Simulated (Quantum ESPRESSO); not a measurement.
# PtGe: crystal structure

PtGe, orthorhombic, space group Pnma (No. 62), with a = 5.752 Å, b = 3.697 Å and c = 6.099 Å. This is the relaxed structure, by PBE with D3(BJ) dispersion in Quantum ESPRESSO.

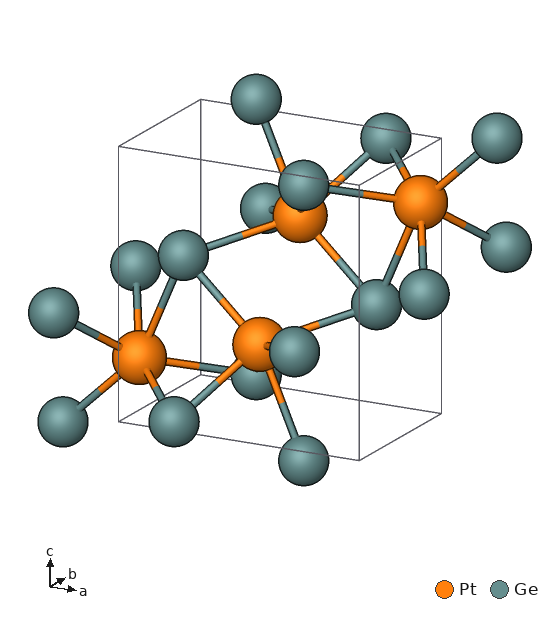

The frame is the conventional cell. Atoms beyond the cell are drawn where they complete the neighbours of those inside.

Around each Pt lie six Ge, three at 2.50–2.53 Å and three at 2.64–2.66 Å. Each Ge is bound to six Pt. The bonds link all atoms into one three-dimensional net.

With 4 formula units in a cell of 129.7 Å³ the density is 13.71 g/cm³. The relaxed cell's volume is 0.8 % larger than the measured one.

Cost of the run (Quantum ESPRESSO's pw.x, cell relaxation, PBE-D3(BJ), GePt, 8 atoms, k-mesh 6×9×6, cutoff 544.2 eV): 19 min of wall time on 4 MPI ranks of Arm Neoverse V1, shared host.

[This study's Quantum ESPRESSO runs used version 7.5.]
